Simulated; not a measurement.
# CHBSi (singlet): one geometry, many settings at a displaced geometry (v2)

Aim: run CHBSi (singlet) at one geometry under a spread of methods and options, and see what each costs and gives.

Computed with an electronic-structure code, Gaussian basis. Level: the settings change from run to run.

13 further runs of the same task are left out: 4 that didn't finish, 9 set aside as unsound or not needed. Runs told in other sessions of the task aren't counted.

### 1 The geometry

The geometry is a PBE0/def2-TZVP stationary point (not a proven minimum) with its atoms shifted at random (size 0.100 Å).

4 atoms, charge 0, spin multiplicity 1.

Atoms are counted from 1 here; the program's logs count them from 0.

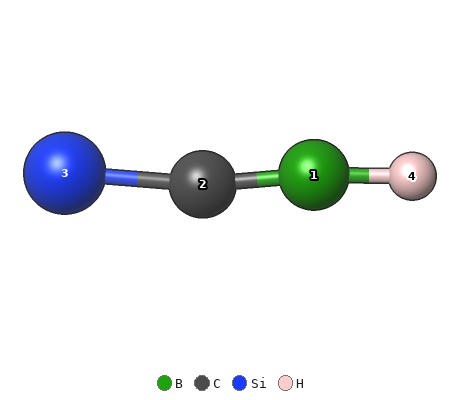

The structure; boron green, carbon dark grey, silicon blue, hydrogen pink; atoms are numbered from 1 in the order of the file.

Coordinates:

```xyz
4
charge 0, multiplicity 1
B     0.06457    0.02375    0.79734
C    -0.10031    0.03212   -0.55366
Si   -0.02369   -0.00030   -2.23714
H     0.05942   -0.05557    1.99347
```

### 2 CCSD/cc-pVDZ

in.yaml

```yaml
crystal:
  periodic: [false, false, false]
  atoms:
    - {symbol: B, position_ang: [0.064568, 0.023749, 0.797341]}
    - {symbol: C, position_ang: [-0.100306, 0.032123, -0.553665]}
    - {symbol: Si, position_ang: [-0.023685, -0.000301, -2.237145]}
    - {symbol: H, position_ang: [0.059423, -0.055571, 1.993469]}
basis:
  gaussian: {orbitals: cc-pVDZ}
magnetization: {spin_polarized: true, initial_magnetization: 0}
hamiltonian: {xc: {name: PBE}}
correlation: {method: ccsd, electrons: all}
scf: {lower_state_search: off}
```

On the command line:

```
dft run in.yaml --threads 1 --pin off --events-out ev --progress --plain --max-ram 2393MiB
```

Output (excerpt; [...] marks lines left out):

```text
Functional definition: PBE
  name "PBE"
  cite "Perdew, Burke & Ernzerhof, Phys. Rev. Lett. 77, 3865 (1996) doi:10.1103/PhysRevLett.77.3865"
  parent pbe
[...]
495 factors; integrals over basis functions are off by at most 1.2e-3 eV
[...]
mean field -9597.49571624 eV, -352.7014621557 hartree, gradient 6.9e-7 eV, S^2 0.000000; 0 other end points of the search recorded, 0 dependent functions left out
reference -9576.75038777 eV, -351.9390853960 hartree; 13, 13 occupied and 38, 38 virtual orbitals, 495 factors
second order -8.55171357 eV of doubles, -0.52860091 eV of singles
cycle   1  -8.58849472 eV  change    4.8e-1 eV  update   1.2e-1
[...]
cycle   9  -9.07555796 eV  change   -1.1e-5 eV  update   2.0e-5
Total energy: -9585.82594573 eV, -352.2726059993 hartree
Checks for a lower state left out: stability, starts, cluster_reference, orbital_swaps, neighbouring_geometries, increment
```

Run time: 2 s. Hardware: 1 thread of Intel Xeon 6975P-C, shared host.

From the report: ⟨S²⟩ of the determinant 0.000 (pure singlet: 0.00); correlation -9.0756 eV; T1 0.013; largest double amplitude 0.07. The orbitals are Kohn-Sham ones, so correlation energy and T1 don't compare with those on Hartree-Fock orbitals.

### 3 BCCD on UHF/cc-pVDZ

in.yaml: that of step 2 with these lines changed.

```diff
@@ -10,4 +10,3 @@
 magnetization: {spin_polarized: true, initial_magnetization: 0}
-hamiltonian: {xc: {name: PBE}}
-correlation: {method: ccsd, electrons: all}
-scf: {lower_state_search: off}
+correlation: {method: bccd, electrons: valence}
+output: {forces: true}
```

Launched as before.

Output (excerpt; [...] marks lines left out):

```text
Functional definition: HF
  name "HF"
  cite "Fock, Z. Phys. 61, 126 (1930) doi:10.1007/BF01340294"
  parent pbe
[...]
495 factors; integrals over basis functions are off by at most 1.2e-3 eV
[...]
mean field -9577.40509447 eV, -351.9631454234 hartree, gradient 2.3e-6 eV, S^2 0.000000; 10 other end points of the search recorded, 0 dependent functions left out
determinant -9577.40509447 eV, -351.9631454234 hartree, with singles and doubles -9585.59899376 eV, -352.2642656683 hartree
determinant -9575.50393934 eV, -351.8932792609 hartree, with singles and doubles -9582.67585433 eV, -352.1568422757 hartree
determinant -9575.48412648 eV, -351.8925511517 hartree, with singles and doubles -9582.65810386 eV, -352.1561899580 hartree
7 core orbitals not correlated: weight in the atoms' cores, before any rotation towards them, 1.000 or more for the frozen orbitals, at most 0.000 for the correlated occupied ones
reference -9577.40509447 eV, -351.9631454234 hartree; 6, 6 occupied and 38, 38 virtual orbitals, 495 factors
second order -7.60432201 eV of doubles, -0.00000000 eV of singles
cycle   1  -8.16169106 eV  change    3.2e-2 eV  update   1.0e-2
[...]
cycle  14  -8.16879975 eV  change    3.3e-8 eV  update   9.4e-8
[...]
Total energy: -9585.57389422 eV, -352.2633432772 hartree
Atom 0 at     0.064568     0.023749     0.797341 Å, force    -0.287503    -0.223646     1.483960 eV/Å
Atom 1 at    -0.100306     0.032123    -0.553665 Å, force     0.055380     0.105689    -0.792361 eV/Å
Atom 2 at    -0.023685    -0.000301    -2.237145 Å, force     0.008216    -0.006474    -0.407602 eV/Å
Atom 3 at     0.059423    -0.055571     1.993469 Å, force     0.223907     0.124431    -0.283997 eV/Å
Dipole moment:     0.048960    -0.003823    -0.000689 e Å
```

Wall time 5.5 s (1 thread of Intel Xeon 6975P-C, shared host).

From the report: ⟨S²⟩ of the determinant 0.000 (pure singlet: 0.00); correlation -8.1688 eV; largest double amplitude 0.07.

### 4 CCSD(T) on UHF/def2-mTZVP

in.yaml: that of step 3 with these lines changed.

```diff
@@ -8,5 +8,5 @@
 basis:
-  gaussian: {orbitals: cc-pVDZ}
+  gaussian: {orbitals: def2-mTZVP}
 magnetization: {spin_polarized: true, initial_magnetization: 0}
-correlation: {method: bccd, electrons: valence}
-output: {forces: true}
+hamiltonian: {pseudopotentials: {relativity: none}}
+correlation: {method: ccsd_t, electrons: outside_noble_gas}
```

The command is unchanged.

Output (excerpt; [...] marks lines left out):

```text
Functional definition: HF
  name "HF"
  cite "Fock, Z. Phys. 61, 126 (1930) doi:10.1007/BF01340294"
  parent pbe
[...]
566 factors; integrals over basis functions are off by at most 1.2e-3 eV
[...]
mean field -9577.84454586 eV, -351.9792949641 hartree, gradient 1.5e-6 eV, S^2 0.000000; 10 other end points of the search recorded, 0 dependent functions left out
determinant -9577.84454586 eV, -351.9792949641 hartree, with singles and doubles -9585.84020600 eV, -352.2731300548 hartree
determinant -9575.91763977 eV, -351.9084824716 hartree, with singles and doubles -9582.91458767 eV, -352.1656155640 hartree
determinant -9575.89748918 eV, -351.9077419509 hartree, with singles and doubles -9582.89705608 eV, -352.1649712901 hartree
7 core orbitals not correlated: weight in the atoms' cores, before any rotation towards them, 1.000 or more for the frozen orbitals, at most 0.000 for the correlated occupied ones
reference -9577.84454586 eV, -351.9792949641 hartree; 6, 6 occupied and 50, 50 virtual orbitals, 566 factors
second order -7.47317501 eV of doubles, -0.00000000 eV of singles
cycle   1  -7.96901005 eV  change   -1.7e-1 eV  update   1.9e-2
[...]
cycle  10  -7.98608292 eV  change    5.6e-6 eV  update   4.5e-6
perturbative correction -0.53393620 eV, -0.0196217934 hartree
Total energy: -9586.36456498 eV, -352.2923998919 hartree
```

It took 3.9 s on 1 thread of Intel Xeon 6975P-C, shared host.

From the report: ⟨S²⟩ of the determinant 0.000 (pure singlet: 0.00); correlation -8.5200 eV; T1 0.021; largest double amplitude 0.06.

### 5 BCCD(T) on UHF/cc-pVDZ

in.yaml: that of step 4 with these lines changed.

```diff
@@ -8,5 +8,7 @@
 basis:
-  gaussian: {orbitals: def2-mTZVP}
+  gaussian: {orbitals: cc-pVDZ}
 magnetization: {spin_polarized: true, initial_magnetization: 0}
-hamiltonian: {pseudopotentials: {relativity: none}}
-correlation: {method: ccsd_t, electrons: outside_noble_gas}
+correlation: {method: bccd_t, electrons: outside_noble_gas, diis_vectors: 2}
+accuracy: high
+scf: {omitted_lower_state_checks: [cluster_reference]}
+output: {forces: true}
```

Same command.

Output (excerpt; [...] marks lines left out):

```text
Functional definition: HF
  name "HF"
  cite "Fock, Z. Phys. 61, 126 (1930) doi:10.1007/BF01340294"
  parent pbe
[...]
1019 factors; integrals over basis functions are off by at most 3.7e-9 eV
[...]
mean field -9577.40513801 eV, -351.9631470237 hartree, gradient 4.1e-8 eV, S^2 0.000000; 8 other end points of the search recorded, 0 dependent functions left out
7 core orbitals not correlated: weight in the atoms' cores, before any rotation towards them, 1.000 or more for the frozen orbitals, at most 0.000 for the correlated occupied ones
reference -9577.40513801 eV, -351.9631470237 hartree; 6, 6 occupied and 38, 38 virtual orbitals, 1019 factors
second order -7.60434508 eV of doubles, -0.00000000 eV of singles
cycle   1  -7.79582052 eV  change   -1.9e-1 eV  update   1.0e-1
[...]
cycle  33  -8.16880417 eV  change   1.8e-10 eV  update   1.5e-9
perturbative correction -0.53977461 eV, -0.0198363509 hartree
[...]
Total energy: -9586.11371679 eV, -352.2831813907 hartree
Atom 0 at     0.064568     0.023749     0.797341 Å, force    -0.224534    -0.211796     1.885211 eV/Å
Atom 1 at    -0.100306     0.032123    -0.553665 Å, force    -0.012847     0.111827    -0.736483 eV/Å
Atom 2 at    -0.023685    -0.000301    -2.237145 Å, force     0.023244    -0.015639    -0.909903 eV/Å
Atom 3 at     0.059423    -0.055571     1.993469 Å, force     0.214137     0.115608    -0.238825 eV/Å
Dipole moment:     0.044121    -0.002872     0.023948 e Å
Checks for a lower state left out: cluster_reference
```

Run time: 12 s. Hardware: 1 thread of Intel Xeon 6975P-C, shared host; peak memory 0.41 GiB.

From the report: ⟨S²⟩ of the determinant 0.000 (pure singlet: 0.00); correlation -8.7086 eV; largest double amplitude 0.07.

### 6 All runs side by side

```csv
level,correlated,functions,energy (eV),time
CCSD/cc-pVDZ (on PBE orbitals),all,51,-9585.8259,2 s
BCCD on UHF/cc-pVDZ,valence,51,-9585.5739,5.5 s
CCSD(T) on UHF/def2-mTZVP,outside noble gas,63,-9586.3646,3.9 s
BCCD(T) on UHF/cc-pVDZ,outside noble gas,51,-9586.1137,12 s
```

### 7 Summary of results

| quantity | value |
| --- | --- |
| runs | 4 |
| quickest | CCSD/cc-pVDZ (on PBE orbitals), 2 s |
| slowest | BCCD(T) on UHF/cc-pVDZ, 12 s |

In words: Total energies in different bases, with other cores or another treatment of relativity can't be set against each other. BCCD(T) on UHF/cc-pVDZ took 6 times as long as CCSD/cc-pVDZ (on PBE orbitals); the jobs differ in more than the method.
